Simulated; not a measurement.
# Run report: CH$_{4}$InN, molecular dynamics

System: CH$_{4}$InN.
Method: RKS PBE/def2-SVP.

The geometry comes from this level: PBE0-D4/def2-TZVP. Figures and captions count atoms from 1; the log counts them from 0 in places.

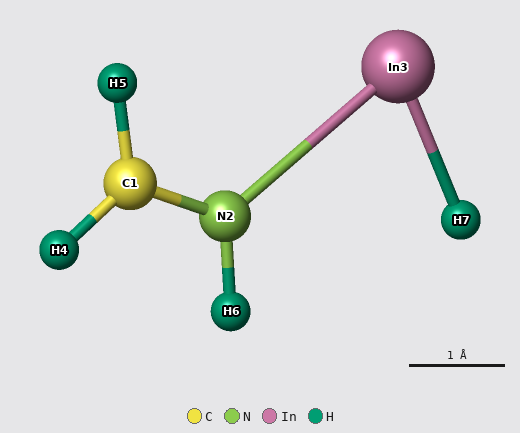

*The structure as given in the input (ball-and-stick view, seen at a tilt; atoms are numbered from 1 in the order of the input). Sticks mark near contacts.*

Bond lengths as drawn: C–H 1.09 Å, C–N 1.26 Å, H–In 1.86 Å, H–N 1.02 Å and In–N 2.59 Å.

### Input file
```yaml
crystal:
  periodic: [false, false, false]
  atoms:
    - {symbol: C, position_ang: [-1.093436, 0.471451, -0.432988]}
    - {symbol: N, position_ang: [-0.145944, -0.027009, 0.231592]}
    - {symbol: In, position_ang: [2.235590, -0.546015, -0.647769]}
    - {symbol: H, position_ang: [-2.085684, 0.673629, -0.021618]}
    - {symbol: H, position_ang: [-0.922406, 0.718799, -1.481454]}
    - {symbol: H, position_ang: [-0.380199, -0.231202, 1.200991]}
    - {symbol: H, position_ang: [2.453280, -1.127553, 1.105345]}
basis:
  gaussian: {orbitals: def2-SVP}
hamiltonian: {xc: {name: PBE}}
md: {timestep: 0.5 fs, n_steps: 30, ensemble: nvt_langevin, temperature: 500, initial_velocities: maxwell_boltzmann, friction: 0.01, seed: 291}
```

Machine: 2 threads of Arm Neoverse V1, 23 GiB of memory available, shared host.

Launched with:
```bash
dft run in.yaml --threads 2 --pin off --events-out ev --progress --plain --max-ram 4352MiB
```

### The program's output
```
Functional definition: PBE
  name "PBE"
  cite "Perdew, Burke & Ernzerhof, Phys. Rev. Lett. 77, 3865 (1996) doi:10.1103/PhysRevLett.77.3865"
  parent pbe
  parameter kappa = 0.804
  parameter beta = 0.06672455060314922
  exchange = pbe_x(kappa = kappa, mu = beta*pi^2/3)
  correlation = pbe_c(beta = beta)
878 factors; their error is unknown
mean field evaluation 1: about -7754.3240 eV, gradient 4.6e1 eV
mean field evaluation 2: about -7737.3952 eV, gradient 9.1e1 eV
mean field evaluation 4: about -7759.5334 eV, gradient 7.0e0 eV
mean field evaluation 8: about -7759.6539 eV, gradient 1.1e-1 eV
mean field evaluation 16: about -7759.6223 eV, gradient 4.5e-5 eV
mean field -7759.62233136 eV, -285.1608610167 hartree, gradient 4.5e-5 eV, S^2 0.000000; 1 other end points of the search recorded, 0 dependent functions left out
the calculation of the forces begins
reference -7759.62237132 eV, -285.1608624850 hartree; 19, 19 occupied and 55, 55 virtual orbitals, 878 factors
md step     0: t =     0.00 fs  T =   428.6 K  F+E_penalty+E_count = -7759.62233136 eV  E_kin = 0.387780 eV  (41 SCF iters)
these checks for a lower state are left out or cut short: starts, cluster_reference, orbital_swaps, neighbouring_geometries, increment
878 factors; their error is unknown
mean field -7759.62459526 eV, -285.1609442134 hartree, gradient 1.8e-5 eV, S^2 0.000000; 0 other end points of the search recorded, 0 dependent functions left out
the calculation of the forces begins
reference -7759.62463521 eV, -285.1609456815 hartree; 19, 19 occupied and 55, 55 virtual orbitals, 878 factors
md step     1: t =     0.50 fs  T =   445.5 K  F+E_penalty+E_count = -7759.62459526 eV  E_kin = 0.403068 eV  (30 SCF iters)
[... from here on the SCF iterations and repeated set-up lines of each step are left out, up to the last step ...]
md step     2: t =     1.00 fs  T =   407.4 K  F+E_penalty+E_count = -7759.60364253 eV  E_kin = 0.368579 eV  (28 SCF iters)
md step     3: t =     1.50 fs  T =   391.9 K  F+E_penalty+E_count = -7759.56518078 eV  E_kin = 0.354609 eV  (29 SCF iters)
md step     4: t =     2.00 fs  T =   355.1 K  F+E_penalty+E_count = -7759.51640317 eV  E_kin = 0.321294 eV  (28 SCF iters)
md step     5: t =     2.50 fs  T =   297.3 K  F+E_penalty+E_count = -7759.46855078 eV  E_kin = 0.268999 eV  (28 SCF iters)
md step     6: t =     3.00 fs  T =   236.6 K  F+E_penalty+E_count = -7759.43231114 eV  E_kin = 0.214043 eV  (30 SCF iters)
md step     7: t =     3.50 fs  T =   228.6 K  F+E_penalty+E_count = -7759.41143264 eV  E_kin = 0.206886 eV  (30 SCF iters)
md step     8: t =     4.00 fs  T =   218.4 K  F+E_penalty+E_count = -7759.40425998 eV  E_kin = 0.197633 eV  (28 SCF iters)
md step     9: t =     4.50 fs  T =   213.5 K  F+E_penalty+E_count = -7759.41060116 eV  E_kin = 0.193152 eV  (29 SCF iters)
md step    10: t =     5.00 fs  T =   229.5 K  F+E_penalty+E_count = -7759.43061569 eV  E_kin = 0.207698 eV  (29 SCF iters)
md step    11: t =     5.50 fs  T =   280.5 K  F+E_penalty+E_count = -7759.46215747 eV  E_kin = 0.253760 eV  (28 SCF iters)
md step    12: t =     6.00 fs  T =   312.4 K  F+E_penalty+E_count = -7759.49888021 eV  E_kin = 0.282630 eV  (29 SCF iters)
md step    13: t =     6.50 fs  T =   330.3 K  F+E_penalty+E_count = -7759.52958206 eV  E_kin = 0.298879 eV  (29 SCF iters)
md step    14: t =     7.00 fs  T =   358.1 K  F+E_penalty+E_count = -7759.54060959 eV  E_kin = 0.324050 eV  (30 SCF iters)
md step    15: t =     7.50 fs  T =   365.5 K  F+E_penalty+E_count = -7759.52173578 eV  E_kin = 0.330714 eV  (29 SCF iters)
md step    16: t =     8.00 fs  T =   316.4 K  F+E_penalty+E_count = -7759.47008634 eV  E_kin = 0.286293 eV  (29 SCF iters)
md step    17: t =     8.50 fs  T =   256.4 K  F+E_penalty+E_count = -7759.39918982 eV  E_kin = 0.231967 eV  (30 SCF iters)
md step    18: t =     9.00 fs  T =   197.4 K  F+E_penalty+E_count = -7759.33677039 eV  E_kin = 0.178649 eV  (30 SCF iters)
md step    19: t =     9.50 fs  T =   186.2 K  F+E_penalty+E_count = -7759.30479588 eV  E_kin = 0.168518 eV  (31 SCF iters)
md step    20: t =    10.00 fs  T =   200.5 K  F+E_penalty+E_count = -7759.30903682 eV  E_kin = 0.181390 eV  (29 SCF iters)
md step    21: t =    10.50 fs  T =   241.0 K  F+E_penalty+E_count = -7759.34727478 eV  E_kin = 0.218034 eV  (31 SCF iters)
md step    22: t =    11.00 fs  T =   307.2 K  F+E_penalty+E_count = -7759.40571371 eV  E_kin = 0.278001 eV  (30 SCF iters)
md step    23: t =    11.50 fs  T =   380.4 K  F+E_penalty+E_count = -7759.46425898 eV  E_kin = 0.344181 eV  (30 SCF iters)
md step    24: t =    12.00 fs  T =   408.8 K  F+E_penalty+E_count = -7759.50442908 eV  E_kin = 0.369899 eV  (29 SCF iters)
md step    25: t =    12.50 fs  T =   434.2 K  F+E_penalty+E_count = -7759.51313415 eV  E_kin = 0.392842 eV  (29 SCF iters)
md step    26: t =    13.00 fs  T =   383.8 K  F+E_penalty+E_count = -7759.49045482 eV  E_kin = 0.347242 eV  (30 SCF iters)
md step    27: t =    13.50 fs  T =   328.1 K  F+E_penalty+E_count = -7759.44794697 eV  E_kin = 0.296860 eV  (44 SCF iters)
md step    28: t =    14.00 fs  T =   271.2 K  F+E_penalty+E_count = -7759.39591581 eV  E_kin = 0.245366 eV  (29 SCF iters)
md step    29: t =    14.50 fs  T =   225.0 K  F+E_penalty+E_count = -7759.34756009 eV  E_kin = 0.203565 eV  (30 SCF iters)
these checks for a lower state are left out or cut short: starts, cluster_reference, orbital_swaps, neighbouring_geometries, increment
878 factors; their error is unknown
mean field evaluation 256: about -7759.3169 eV, gradient 2.1e-5 eV
mean field -7759.31691927 eV, -285.1496373292 hartree, gradient 2.1e-5 eV, S^2 0.000000; 0 other end points of the search recorded, 0 dependent functions left out
the calculation of the forces begins
reference -7759.31696014 eV, -285.1496388314 hartree; 19, 19 occupied and 55, 55 virtual orbitals, 878 factors
878 factors; their error is unknown
mean field -7759.31691927 eV, -285.1496373292 hartree, gradient 2.3e-5 eV, S^2 0.000000; 2 other end points of the search recorded, 0 dependent functions left out
the calculation of the forces begins
reference -7759.31696014 eV, -285.1496388314 hartree; 19, 19 occupied and 55, 55 virtual orbitals, 878 factors
md step    30: t =    15.00 fs  T =   195.5 K  F+E_penalty+E_count = -7759.31691927 eV  E_kin = 0.176920 eV  (44 SCF iters)
```

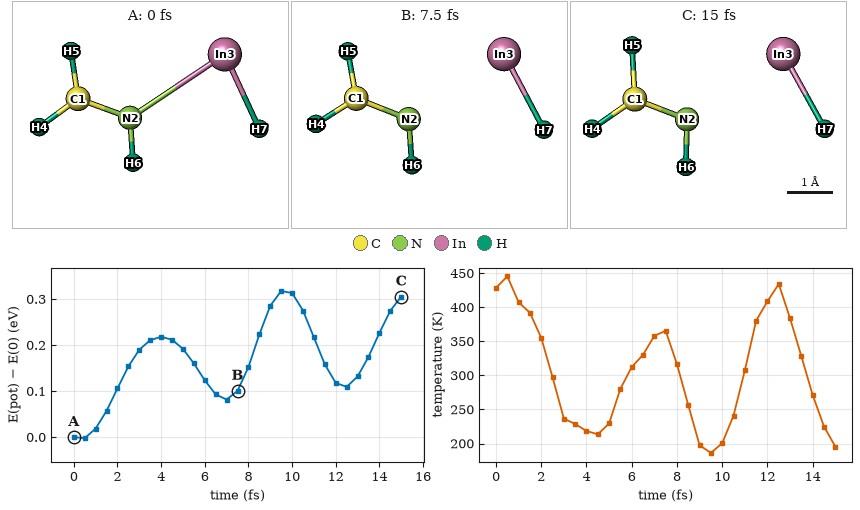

*Frames of the molecular dynamics (ball-and-stick, seen on its broad side) above the curves, on which the letters mark them.*

The trajectory kept here has 31 frames over 15 fs. The temperature starts at 429 K, ranges from 186 to 445 K and averages 294 K over the second half. The potential energy ends 0.305 eV above its first value. After an unweighted best fit of the last frame on the first, the root-mean-square displacement is 0.17 Å.

```
Total energy: -7759.31696014 eV, -285.1496388314 hartree
Atom 0 at    -1.109983     0.565832    -0.397682 Å, force    -0.057622    -0.071363    -1.738752 eV/Å
Atom 1 at    -0.196327    -0.064087     0.252837 Å, force    -1.355722    -0.098924     1.273086 eV/Å
Atom 2 at     2.235918    -0.546917    -0.652669 Å, force     0.042851    -0.067365     0.408177 eV/Å
Atom 3 at    -2.176738     0.837839     0.033687 Å, force     1.664357    -0.310168    -0.855950 eV/Å
Atom 4 at    -0.817259     0.757747    -1.565988 Å, force    -0.957989     0.059447     2.432821 eV/Å
Atom 5 at    -0.558306    -0.322366     1.233249 Å, force     0.781059     0.411561    -1.119120 eV/Å
Atom 6 at     2.661148    -0.868900     1.234858 Å, force    -0.116935     0.076812    -0.400263 eV/Å
Dipole moment:    -0.930949     0.244710     0.025549 e Å
```

### Trajectory as extended XYZ (Å, eV, eV/Å), 14 of the 31 frames kept, from step=0 to step=30
```
7
Properties=species:S:1:pos:R:3:forces:R:3 step=0 time_fs=0.0 energy=-7759.62233 temperature=428.6
C    -1.0934    0.4715   -0.4330   -0.4026   0.1956  -0.2285
N    -0.1459   -0.0270    0.2316    1.0136  -0.3378   0.0347
In    2.2356   -0.5460   -0.6478    0.0066   0.0602  -0.2134
H    -2.0857    0.6736   -0.0216   -0.6110   0.1379   0.2075
H    -0.9224    0.7188   -1.4815    0.0710   0.1607  -0.6354
H    -0.3802   -0.2312    1.2010   -0.1175  -0.1406   0.6190
H     2.4533   -1.1276    1.1053    0.0398  -0.0760   0.2161
7
Properties=species:S:1:pos:R:3:forces:R:3 step=2 time_fs=1.0 energy=-7759.60364 temperature=407.4
C    -1.0881    0.4756   -0.4303   -1.6219   0.8504  -1.1809
N    -0.1524   -0.0287    0.2333    1.3985  -0.4600  -0.3943
In    2.2358   -0.5466   -0.6480    0.0116   0.0410  -0.1788
H    -2.1149    0.7062   -0.0164    0.4328  -0.1322  -0.1773
H    -0.9291    0.7204   -1.5213   -0.0092  -0.0664   0.5605
H    -0.3848   -0.2540    1.1847   -0.2355  -0.1797   1.1966
H     2.4802   -1.0969    1.1189    0.0238  -0.0532   0.1743
7
Properties=species:S:1:pos:R:3:forces:R:3 step=5 time_fs=2.5 energy=-7759.46855 temperature=297.3
C    -1.0833    0.4829   -0.4275   -2.7792   1.4482  -2.0318
N    -0.1603   -0.0323    0.2364    1.4879  -0.6699  -0.3446
In    2.2360   -0.5478   -0.6483    0.0319  -0.0013  -0.0613
H    -2.1559    0.7515   -0.0119    1.5043  -0.4685  -0.5301
H    -0.9410    0.7243   -1.5745   -0.0132  -0.2621   1.7989
H    -0.3922   -0.2949    1.1804   -0.2219  -0.0392   1.1216
H     2.5150   -1.0599    1.1461   -0.0099  -0.0072   0.0474
7
Properties=species:S:1:pos:R:3:forces:R:3 step=7 time_fs=3.5 energy=-7759.41143 temperature=228.6
C    -1.0834    0.4886   -0.4264   -2.9053   1.5074  -2.1957
N    -0.1641   -0.0351    0.2389    1.2074  -0.8579   0.1599
In    2.2362   -0.5488   -0.6484    0.0417  -0.0207   0.0044
H    -2.1674    0.7740   -0.0175    1.7183  -0.5750  -0.5482
H    -0.9503    0.7266   -1.5944    0.0491  -0.3021   2.1682
H    -0.3996   -0.3235    1.1922   -0.0816   0.2339   0.4337
H     2.5359   -1.0383    1.1612   -0.0296   0.0144  -0.0224
7
Properties=species:S:1:pos:R:3:forces:R:3 step=9 time_fs=4.5 energy=-7759.41060 temperature=213.5
C    -1.0849    0.4950   -0.4265   -2.6261   1.3216  -2.0564
N    -0.1663   -0.0381    0.2416    0.7530  -1.0402   0.7398
In    2.2367   -0.5495   -0.6486    0.0467  -0.0350   0.0602
H    -2.1636    0.7911   -0.0306    1.6144  -0.5980  -0.4315
H    -0.9603    0.7236   -1.5972    0.1532  -0.2605   2.1788
H    -0.4115   -0.3521    1.2101    0.1040   0.5818  -0.4115
H     2.5558   -1.0179    1.1734   -0.0453   0.0304  -0.0794
7
Properties=species:S:1:pos:R:3:forces:R:3 step=12 time_fs=6.0 energy=-7759.49888 temperature=312.4
C    -1.0910    0.5063   -0.4294   -1.3982   0.5213  -1.1171
N    -0.1675   -0.0435    0.2461   -0.0648  -0.9653   0.8116
In    2.2376   -0.5502   -0.6493    0.0483  -0.0560   0.1583
H    -2.1349    0.8033   -0.0559    0.8580  -0.4427  -0.0412
H    -0.9746    0.7097   -1.5643    0.3642  -0.0241   1.3751
H    -0.4319   -0.3861    1.2228    0.2589   0.9127  -1.0127
H     2.5816   -0.9891    1.1922   -0.0663   0.0541  -0.1741
7
Properties=species:S:1:pos:R:3:forces:R:3 step=14 time_fs=7.0 energy=-7759.54061 temperature=358.1
C    -1.0968    0.5152   -0.4323   -0.1381  -0.3150   0.0991
N    -0.1685   -0.0478    0.2492   -0.5112  -0.6753   0.2878
In    2.2381   -0.5502   -0.6497    0.0419  -0.0651   0.2110
H    -2.1060    0.8060   -0.0706   -0.0634  -0.1980   0.3432
H    -0.9780    0.6958   -1.5223    0.5338   0.2613   0.1195
H    -0.4395   -0.3992    1.2157    0.2146   0.9259  -0.8373
H     2.5951   -0.9704    1.2027   -0.0776   0.0663  -0.2232
7
Properties=species:S:1:pos:R:3:forces:R:3 step=16 time_fs=8.0 energy=-7759.47009 temperature=316.4
C    -1.1031    0.5248   -0.4346    1.2914  -1.2983   1.7364
N    -0.1691   -0.0517    0.2532   -0.8656  -0.2115  -0.6007
In    2.2384   -0.5501   -0.6503    0.0347  -0.0739   0.2648
H    -2.0772    0.8046   -0.0790   -1.1947   0.1290   0.7776
H    -0.9778    0.6806   -1.4769    0.7444   0.6076  -1.6445
H    -0.4468   -0.4030    1.1989    0.0785   0.7687  -0.2613
H     2.6074   -0.9537    1.2125   -0.0886   0.0785  -0.2722
7
Properties=species:S:1:pos:R:3:forces:R:3 step=18 time_fs=9.0 energy=-7759.33677 temperature=197.4
C    -1.1082    0.5343   -0.4353    2.2764  -2.0349   3.0734
N    -0.1707   -0.0553    0.2573   -0.9923   0.3574  -1.7671
In    2.2385   -0.5499   -0.6510    0.0244  -0.0772   0.2987
H    -2.0624    0.8028   -0.0791   -1.9389   0.3612   1.0358
H    -0.9716    0.6679   -1.4470    0.8951   0.8670  -3.0494
H    -0.4540   -0.4018    1.1743   -0.1688   0.4414   0.7096
H     2.6182   -0.9354    1.2187   -0.0959   0.0851  -0.3010
7
Properties=species:S:1:pos:R:3:forces:R:3 step=21 time_fs=10.5 energy=-7759.34728 temperature=241.0
C    -1.1131    0.5465   -0.4305    2.3364  -2.1514   2.8081
N    -0.1762   -0.0607    0.2614   -0.8989   1.0947  -3.1720
In    2.2382   -0.5491   -0.6521    0.0201  -0.0798   0.3527
H    -2.0779    0.8069   -0.0615   -1.4576   0.2931   0.7370
H    -0.9412    0.6673   -1.4499    0.6530   0.8696  -2.4934
H    -0.4685   -0.3872    1.1477   -0.5457  -0.1169   2.1153
H     2.6325   -0.9123    1.2276   -0.1074   0.0906  -0.3478
7
Properties=species:S:1:pos:R:3:forces:R:3 step=23 time_fs=11.5 energy=-7759.46426 temperature=380.4
C    -1.1137    0.5530   -0.4245    1.7719  -1.7588   1.5258
N    -0.1801   -0.0634    0.2611   -0.9515   1.1238  -2.9437
In    2.2377   -0.5483   -0.6526    0.0281  -0.0817   0.3906
H    -2.1052    0.8122   -0.0375   -0.4285   0.0805   0.2129
H    -0.9073    0.6797   -1.4781    0.1822   0.7015  -0.8509
H    -0.4828   -0.3765    1.1503   -0.4866  -0.1579   2.0493
H     2.6407   -0.9033    1.2336   -0.1156   0.0926  -0.3840
7
Properties=species:S:1:pos:R:3:forces:R:3 step=25 time_fs=12.5 energy=-7759.51313 temperature=434.2
C    -1.1128    0.5576   -0.4175    1.1213  -1.2225   0.1906
N    -0.1840   -0.0650    0.2592   -1.1965   0.7848  -1.7233
In    2.2372   -0.5478   -0.6528    0.0385  -0.0816   0.4173
H    -2.1372    0.8197   -0.0128    0.5941  -0.1281  -0.2954
H    -0.8704    0.7008   -1.5148   -0.3213   0.4795   0.7456
H    -0.5045   -0.3658    1.1708   -0.1149   0.0760   1.0756
H     2.6487   -0.8969    1.2373   -0.1211   0.0918  -0.4104
7
Properties=species:S:1:pos:R:3:forces:R:3 step=28 time_fs=14.0 energy=-7759.39592 temperature=271.2
C    -1.1105    0.5627   -0.4049    0.3136  -0.4674  -1.2008
N    -0.1908   -0.0656    0.2552   -1.4238   0.1838   0.3410
In    2.2365   -0.5472   -0.6530    0.0488  -0.0779   0.4355
H    -2.1698    0.8308    0.0194    1.4793  -0.2870  -0.7441
H    -0.8308    0.7371   -1.5568   -0.8097   0.1832   2.1166
H    -0.5389   -0.3426    1.2129    0.5158   0.3781  -0.5195
H     2.6578   -0.8851    1.2395   -0.1239   0.0872  -0.4286
7
Properties=species:S:1:pos:R:3:forces:R:3 step=30 time_fs=15.0 energy=-7759.31692 temperature=195.5
C    -1.1100    0.5658   -0.3977   -0.0576  -0.0714  -1.7388
N    -0.1963   -0.0641    0.2528   -1.3557  -0.0989   1.2731
In    2.2359   -0.5469   -0.6527    0.0429  -0.0674   0.4082
H    -2.1767    0.8378    0.0337    1.6644  -0.3102  -0.8559
H    -0.8173    0.7577   -1.5660   -0.9580   0.0594   2.4328
H    -0.5583   -0.3224    1.2332    0.7811   0.4116  -1.1191
H     2.6611   -0.8689    1.2349   -0.1169   0.0768  -0.4003
```

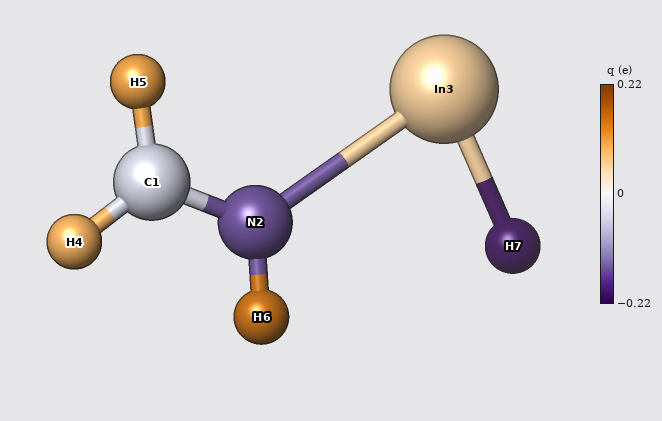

*Mulliken charges, as the colour of each atom (ball-and-stick view, seen at a tilt; atoms are numbered from 1 in the order of the input).*

By element: C −0.04, N −0.15, In +0.06 and H −0.21 to +0.15 e.

### Summary

| quantity | value |
| --- | --- |
| outcome | finished |
| mean temperature over the second half | 294 K |
| trajectory | 30 steps, 15 fs |
| ensemble | nvt_langevin |
| temperature in the input | 500 K |
| time step | 0.5 fs |
| potential energy (last step) | −7759.3170 eV |
| SCF solution under orbital rotations (last step) | stable |
| largest force (length of the vector) (last step) | 2.615 eV/Å |
| dipole moment (last step) | 4.63 D |
| wall time | 32 s (CPU time 60 s) |
| peak memory | 0.13 GiB |

So short a trajectory is not equilibrated. The logged temperature at the start can lie below the typed one, since it is counted over all degrees of freedom. The temperature stays far from the 500 K of the thermostat over the second half: the run isn't equilibrated.
